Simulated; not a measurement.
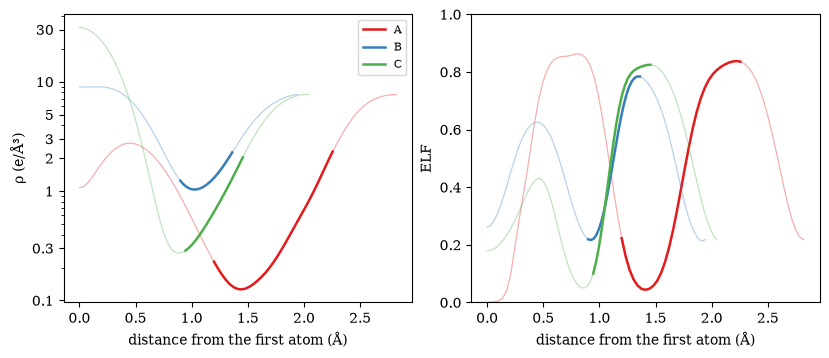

Figure 1: Sr2MgIrO6. Valence pseudo-density and ELF along straight lines between neighbouring atoms. Thin, pale parts lie inside the atomic spheres.

Space group Fm-3m; a structure from a database of computed crystals, not necessarily the ambient phase; not relaxed (largest force 0.4 eV/Å); computed without spin polarisation.

Method: DFT PBEsol, plane waves, PAW.

The density is the valence pseudo-density of a PAW calculation; it isn't the true density close to the nuclei.

Question: Which curve belongs to which contact (Ir–O, Mg–O and Sr–O)? The first atom named is at distance zero.

Answer: Curve A: Sr–O (2.82 Å): ρ at the midpoint is about 0.13 e/Å³; the ELF is about 0.05 at the midpoint: no localised pair shows between them. Curve B: Ir–O (1.94 Å): ρ is about 1.1 e/Å³ halfway; the ELF peaks at about 0.80 in the valence shell of O, 0.6 Å from its nucleus, and is about 0.25 at the midpoint (no shared electron pair shows on this line). Curve C: Mg–O (2.04 Å): ρ is about 0.34 e/Å³ halfway; the ELF peaks at about 0.80 in the valence shell of O, 0.6 Å from its nucleus, and is about 0.25 at the midpoint: no shared electron pair shows on this line.

Cost: the run behind this (10 atoms in its input) took 5.9 s on one thread of Arm Neoverse V1. The host was shared, and the program was a development build.
